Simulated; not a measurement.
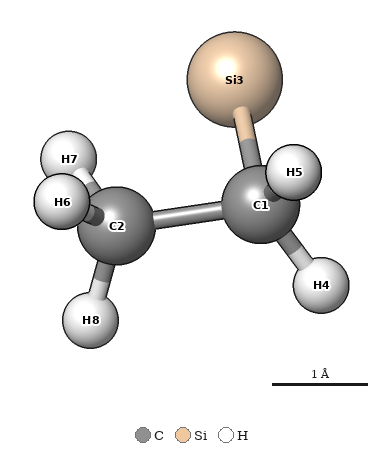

Fig. 1: The structure as given in the input (ball-and-stick view, seen at a tilt; atoms are numbered from 1 in the order of the input). Bond lengths as drawn: C–C 1.54 Å, C–H 1.11 to 1.17 Å and C–Si 1.85 Å.

**Geometry relaxation of C$_{2}$H$_{5}$Si (charge +1)**

- system: C$_{2}$H$_{5}$Si, charge +1
- method: RKS PBE0-D4/def2-TZVP

Figures and captions count atoms from 1; the log counts them from 0 in places.

**Input**
```yaml
crystal:
  periodic: [false, false, false]
  atoms:
    - {symbol: C, position_ang: [-0.690320, 0.258916, -0.262514]}
    - {symbol: C, position_ang: [0.781880, 0.442159, 0.150807]}
    - {symbol: Si, position_ang: [-0.671208, -1.111563, 0.979337]}
    - {symbol: H, position_ang: [-0.851568, -0.054712, -1.316447]}
    - {symbol: H, position_ang: [-1.359925, 1.117913, -0.045041]}
    - {symbol: H, position_ang: [0.987912, 1.398879, 0.669528]}
    - {symbol: H, position_ang: [1.136779, -0.331883, 0.956367]}
    - {symbol: H, position_ang: [1.506933, 0.242941, -0.662677]}
basis:
  gaussian: {orbitals: def2-TZVP}
total_charge: 1
hamiltonian: {xc: pbe0, dispersion: d4}
relax: {f_tol: 0.005, max_steps: 200}
```

Launched with:
```bash
dft run in.yaml --threads 2 --pin off --events-out ev --progress --plain --max-ram 4352MiB
```

**What the program printed**
```
Functional definition: PBE0
  name "PBE0"
  cite "Adamo & Barone, J. Chem. Phys. 110, 6158 (1999) doi:10.1063/1.478522"
  cite "Perdew, Burke & Ernzerhof, Phys. Rev. Lett. 77, 3865 (1996) doi:10.1103/PhysRevLett.77.3865"
  parent pbe
  parameter a = 0.25
  parameter kappa = 0.804
  parameter beta = 0.06672455060314922
  exchange = (1 - a)*pbe_x(kappa = kappa, mu = beta*pi^2/3) + a*exact_x
  correlation = pbe_c(beta = beta)
848 factors; their error is unknown
mean field evaluation 1: about -10000.3427 eV, gradient 8.7e1 eV
mean field evaluation 2: about -9919.5627 eV, gradient 1.6e2 eV
mean field evaluation 4: about -10018.5641 eV, gradient 9.0e0 eV
mean field evaluation 8: about -10018.7616 eV, gradient 1.3e-1 eV
mean field evaluation 16: about -10018.7825 eV, gradient 7.6e-5 eV
mean field -10018.78247908 eV, -368.1834651313 hartree, gradient 2.6e-5 eV, S^2 0.000000; 0 other end points of the search recorded, 0 dependent functions left out
the calculation of the forces begins
reference -10018.78250574 eV, -368.1834661111 hartree; 15, 15 occupied and 114, 114 virtual orbitals, 848 factors
relax step   1: F+E_penalty+E_count = -10018.87616007 eV  Δ(F+E_penalty+E_count) = +0.000e0 eV  max|allowed force component| = 5.737e-1 eV/Å  Δτ_max = 0.0000 Å  (27 SCF iters, accepted)
these checks for a lower state are left out or cut short: starts, cluster_reference, orbital_swaps, neighbouring_geometries, increment
848 factors; their error is unknown
mean field -10018.81329663 eV, -368.1845976555 hartree, gradient 2.4e-5 eV, S^2 0.000000; 0 other end points of the search recorded, 0 dependent functions left out
the calculation of the forces begins
reference -10018.81332318 eV, -368.1845986313 hartree; 15, 15 occupied and 114, 114 virtual orbitals, 848 factors
relax step   2: F+E_penalty+E_count = -10018.90708889 eV  Δ(F+E_penalty+E_count) = -3.093e-2 eV  max|allowed force component| = 2.096e-1 eV/Å  Δτ_max = 0.0210 Å  (30 SCF iters, accepted)
these checks for a lower state are left out or cut short: starts, cluster_reference, orbital_swaps, neighbouring_geometries, increment
848 factors; their error is unknown
mean field evaluation 32: about -10018.8177 eV, gradient 2.4e-5 eV
mean field -10018.81765697 eV, -368.1847578952 hartree, gradient 2.4e-5 eV, S^2 0.000000; 0 other end points of the search recorded, 0 dependent functions left out
the calculation of the forces begins
reference -10018.81768348 eV, -368.1847588693 hartree; 15, 15 occupied and 114, 114 virtual orbitals, 848 factors
relax step   3: F+E_penalty+E_count = -10018.91151886 eV  Δ(F+E_penalty+E_count) = -4.430e-3 eV  max|allowed force component| = 5.705e-2 eV/Å  Δτ_max = 0.0120 Å  (30 SCF iters, accepted)
these checks for a lower state are left out or cut short: starts, cluster_reference, orbital_swaps, neighbouring_geometries, increment
848 factors; their error is unknown
mean field -10018.81788958 eV, -368.1847664435 hartree, gradient 2.3e-5 eV, S^2 0.000000; 0 other end points of the search recorded, 0 dependent functions left out
the calculation of the forces begins
reference -10018.81791609 eV, -368.1847674177 hartree; 15, 15 occupied and 114, 114 virtual orbitals, 848 factors
relax step   4: F+E_penalty+E_count = -10018.91175683 eV  Δ(F+E_penalty+E_count) = -2.380e-4 eV  max|allowed force component| = 4.984e-2 eV/Å  Δτ_max = 0.0023 Å  (31 SCF iters, accepted)
these checks for a lower state are left out or cut short: starts, cluster_reference, orbital_swaps, neighbouring_geometries, increment
848 factors; their error is unknown
mean field -10018.81810831 eV, -368.1847744817 hartree, gradient 2.3e-5 eV, S^2 0.000000; 0 other end points of the search recorded, 0 dependent functions left out
the calculation of the forces begins
reference -10018.81813483 eV, -368.1847754563 hartree; 15, 15 occupied and 114, 114 virtual orbitals, 848 factors
relax step   5: F+E_penalty+E_count = -10018.91198851 eV  Δ(F+E_penalty+E_count) = -2.317e-4 eV  max|allowed force component| = 2.077e-2 eV/Å  Δτ_max = 0.0066 Å  (30 SCF iters, accepted)
these checks for a lower state are left out or cut short: starts, cluster_reference, orbital_swaps, neighbouring_geometries, increment
848 factors; their error is unknown
mean field -10018.81812603 eV, -368.1847751329 hartree, gradient 2.3e-5 eV, S^2 0.000000; 0 other end points of the search recorded, 0 dependent functions left out
the calculation of the forces begins
reference -10018.81815255 eV, -368.1847761075 hartree; 15, 15 occupied and 114, 114 virtual orbitals, 848 factors
relax step   6: F+E_penalty+E_count = -10018.91201224 eV  Δ(F+E_penalty+E_count) = -2.373e-5 eV  max|allowed force component| = 1.540e-2 eV/Å  Δτ_max = 0.0045 Å  (31 SCF iters, accepted)
these checks for a lower state are left out or cut short: starts, cluster_reference, orbital_swaps, neighbouring_geometries, increment
848 factors; their error is unknown
mean field -10018.81814033 eV, -368.1847756584 hartree, gradient 2.3e-5 eV, S^2 0.000000; 0 other end points of the search recorded, 0 dependent functions left out
the calculation of the forces begins
reference -10018.81816685 eV, -368.1847766329 hartree; 15, 15 occupied and 114, 114 virtual orbitals, 848 factors
relax step   7: F+E_penalty+E_count = -10018.91202220 eV  Δ(F+E_penalty+E_count) = -9.956e-6 eV  max|allowed force component| = 1.411e-3 eV/Å  Δτ_max = 0.0016 Å  (31 SCF iters, accepted)
848 factors; their error is unknown
mean field evaluation 64: about -10018.8181 eV, gradient 1.3e-4 eV
```

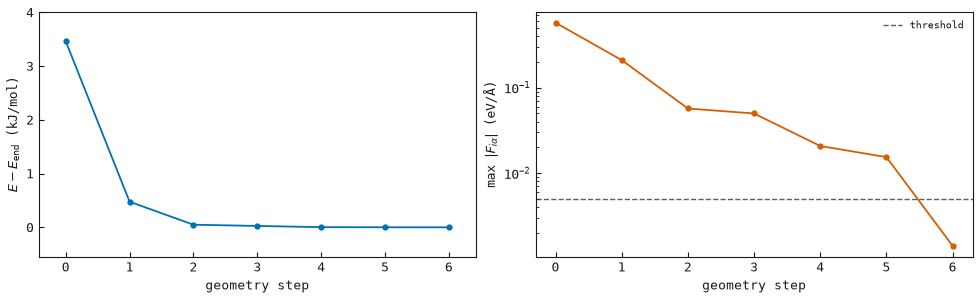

Fig. 2: Progress of the relaxation, step by step (the first geometry is step 0 here and step 1 in the log).

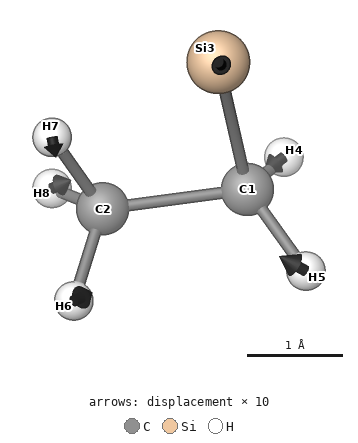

Fig. 3: The starting structure with the displacements as black arrows, magnified 10 times (ball-and-stick view, seen at a tilt). The two geometries are laid on each other by the best rigid fit. Over 6 geometry steps the energy falls by 3.46 kJ/mol. Largest force component: 0.57 eV/Å at the start, 0.0014 eV/Å at the end. The atom that moves furthest after the best rigid fit is H5 (0.035 Å). Largest moves by element: H 0.035 Å, Si 0.024 Å, C 0.007 Å. Among the contacts that change: C1–Si3 1.850 → 1.821 Å, C1–H4 1.111 → 1.092 Å, C2–H7 1.172 → 1.153 Å. (Atoms are counted from 1 in the order of the input.)

```
mean field -10018.81814033 eV, -368.1847756584 hartree, gradient 2.3e-5 eV, S^2 0.000000; 1 other end points of the search recorded, 0 dependent functions left out
the calculation of the forces begins
reference -10018.81816685 eV, -368.1847766329 hartree; 15, 15 occupied and 114, 114 virtual orbitals, 848 factors
Total energy: -10018.91204872 eV, -368.1882267278 hartree
Atom 0 at    -0.688827     0.252269    -0.260041 Å, force     0.000047    -0.000736     0.000972 eV/Å
Atom 1 at     0.780965     0.436737     0.153869 Å, force    -0.000080     0.001090    -0.001411 eV/Å
Atom 2 at    -0.674173    -1.102844     0.956983 Å, force    -0.000211     0.000474    -0.000644 eV/Å
Atom 3 at    -0.832403    -0.038988    -1.302574 Å, force    -0.000055     0.000077    -0.000213 eV/Å
Atom 4 at    -1.334683     1.101452    -0.027614 Å, force    -0.000209    -0.000050     0.000094 eV/Å
Atom 5 at     0.973494     1.390431     0.643210 Å, force     0.000112    -0.000032    -0.000120 eV/Å
Atom 6 at     1.132431    -0.310240     0.958560 Å, force     0.000328    -0.000748     0.001044 eV/Å
Atom 7 at     1.483680     0.233832    -0.653033 Å, force     0.000069    -0.000075     0.000278 eV/Å
Dipole moment:    -0.051064    -0.102080     0.071085 e Å
```

**Trajectory as extended XYZ (Å, eV, eV/Å), 7 frames, from step=1 to step=7**
```
8
Properties=species:S:1:pos:R:3:forces:R:3 step=1 energy=-10018.87616
C    -0.6903    0.2589   -0.2625   -0.3088  -0.0339  -0.1060
C     0.7819    0.4422    0.1508    0.3867   0.1485   0.0155
Si   -0.6712   -1.1116    0.9793    0.0486   0.4054  -0.3452
H    -0.8516   -0.0547   -1.3164    0.1586   0.1407   0.5737
H    -1.3599    1.1179   -0.0450    0.4175  -0.4549  -0.0531
H     0.9879    1.3989    0.6695   -0.1406  -0.5090  -0.2851
H     1.1368   -0.3319    0.9564   -0.1452   0.2024  -0.2215
H     1.5069    0.2429   -0.6627   -0.4168   0.1008   0.4216
8
Properties=species:S:1:pos:R:3:forces:R:3 step=2 energy=-10018.90709
C    -0.6879    0.2574   -0.2607   -0.1334  -0.0729  -0.0051
C     0.7787    0.4420    0.1492    0.1563  -0.0181   0.0781
Si   -0.6698   -1.1043    0.9713    0.0224   0.2096  -0.1788
H    -0.8373   -0.0509   -1.3036    0.0360   0.0423   0.1716
H    -1.3413    1.1101   -0.0393    0.1131  -0.1382  -0.0143
H     0.9782    1.3897    0.6586   -0.0435  -0.1442  -0.0825
H     1.1281   -0.3252    0.9506   -0.0264   0.0949  -0.0861
H     1.4918    0.2438   -0.6568   -0.1245   0.0267   0.1172
8
Properties=species:S:1:pos:R:3:forces:R:3 step=3 energy=-10018.91152
C    -0.6877    0.2569   -0.2609   -0.0445  -0.0498   0.0146
C     0.7782    0.4395    0.1511    0.0570  -0.0306   0.0516
Si   -0.6684   -1.0964    0.9624   -0.0091   0.0129  -0.0137
H    -0.8342   -0.0490   -1.2986    0.0048   0.0054  -0.0182
H    -1.3361    1.1051   -0.0361   -0.0032   0.0184   0.0053
H     0.9740    1.3849    0.6540   -0.0024   0.0190  -0.0007
H     1.1297   -0.3198    0.9504   -0.0061   0.0247  -0.0200
H     1.4850    0.2415   -0.6529    0.0035   0.0000  -0.0190
8
Properties=species:S:1:pos:R:3:forces:R:3 step=4 energy=-10018.91176
C    -0.6883    0.2555   -0.2601   -0.0344  -0.0218  -0.0065
C     0.7786    0.4385    0.1520    0.0498  -0.0124   0.0328
Si   -0.6697   -1.0974    0.9614   -0.0110  -0.0027  -0.0004
H    -0.8329   -0.0475   -1.2992   -0.0008   0.0058  -0.0076
H    -1.3351    1.1051   -0.0347   -0.0035   0.0073   0.0019
H     0.9733    1.3861    0.6521   -0.0015   0.0076  -0.0023
H     1.1304   -0.3182    0.9514    0.0023   0.0160  -0.0096
H     1.4842    0.2406   -0.6535   -0.0008   0.0001  -0.0082
8
Properties=species:S:1:pos:R:3:forces:R:3 step=5 energy=-10018.91199
C    -0.6899    0.2529   -0.2593    0.0208   0.0024  -0.0031
C     0.7808    0.4369    0.1541   -0.0064   0.0003  -0.0009
Si   -0.6743   -1.1005    0.9590   -0.0041  -0.0061   0.0053
H    -0.8324   -0.0436   -1.3007   -0.0007   0.0016  -0.0004
H    -1.3344    1.1041   -0.0321   -0.0022   0.0007   0.0033
H     0.9731    1.3884    0.6477   -0.0027   0.0014  -0.0009
H     1.1341   -0.3138    0.9546   -0.0024   0.0013  -0.0001
H     1.4835    0.2383   -0.6539   -0.0023  -0.0015  -0.0031
8
Properties=species:S:1:pos:R:3:forces:R:3 step=6 energy=-10018.91201
C    -0.6884    0.2524   -0.2599   -0.0154  -0.0036  -0.0011
C     0.7810    0.4366    0.1539    0.0082   0.0051   0.0007
Si   -0.6755   -1.1023    0.9576    0.0041   0.0018  -0.0011
H    -0.8321   -0.0401   -1.3022    0.0005   0.0018   0.0009
H    -1.3344    1.1017   -0.0283    0.0023  -0.0013  -0.0015
H     0.9730    1.3900    0.6442    0.0017   0.0003  -0.0014
H     1.1334   -0.3108    0.9575   -0.0026  -0.0043   0.0029
H     1.4834    0.2351   -0.6536    0.0012   0.0003   0.0006
8
Properties=species:S:1:pos:R:3:forces:R:3 step=7 energy=-10018.91202
C    -0.6888    0.2523   -0.2600    0.0000  -0.0007   0.0010
C     0.7810    0.4367    0.1539   -0.0001   0.0011  -0.0014
Si   -0.6742   -1.1028    0.9570   -0.0002   0.0005  -0.0006
H    -0.8324   -0.0390   -1.3026   -0.0001   0.0001  -0.0002
H    -1.3347    1.1015   -0.0276   -0.0002  -0.0001   0.0001
H     0.9735    1.3904    0.6432    0.0001   0.0000  -0.0001
H     1.1324   -0.3102    0.9586    0.0003  -0.0007   0.0010
H     1.4837    0.2338   -0.6530    0.0001  -0.0001   0.0003
```

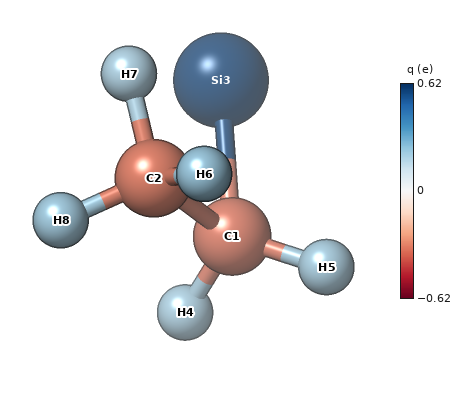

Fig. 4: Mulliken charges, as the colour of each atom (ball-and-stick view, seen at a tilt; atoms are numbered from 1 in the order of the input). By element: C −0.33 to −0.32, Si +0.60 and H +0.19 to +0.22 e.

**Results in brief**

- outcome: converged
- total energy: −10018.9120 eV
- mean-field energy: −10018.8182 eV
- dispersion energy: −0.0939 eV
- SCF solution under orbital rotations: stable
- largest force (length of the vector) at the end: 0.002 eV/Å
- hardware: 2 threads of Arm Neoverse V2, 23 GiB of memory available, shared host
- wall time: 13 s (CPU time 24 s)
- peak memory: 0.21 GiB
